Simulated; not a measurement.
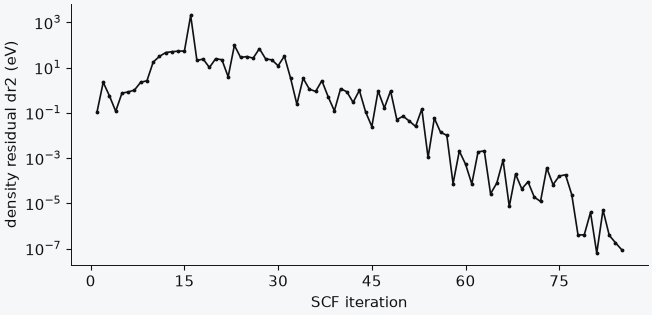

Plot: SCF iterations of a calculation: density residual dr2. TmMg (Pm-3m, 4 atoms in the cell); DFT, PAW plane waves, PBE; cutoff 420 eV, 4×4×5 k-mesh, Gaussian smearing of 0.0109 eV, collinear spins. The run starts from the density of an earlier run. dr2 is the charge part; the magnetisation has a residual of its own.

Converged, in 85 iterations. The residual falls unevenly and jumps up by a factor of two or more 27 times on the way down, most sharply at step 82 (by a factor of about 80). The program keeps the magnetisation out of the quasi-Newton mixer until iteration 15 and then restarts the mixer with it. The state reached needn't be the lowest one. The residual starts near 0.1 and ends near 9 × 10⁻⁸ eV.

Cost: the run behind this (4 atoms in its input) took 72 s (wall time) on 2 threads (processor not recorded). The program was a development build.
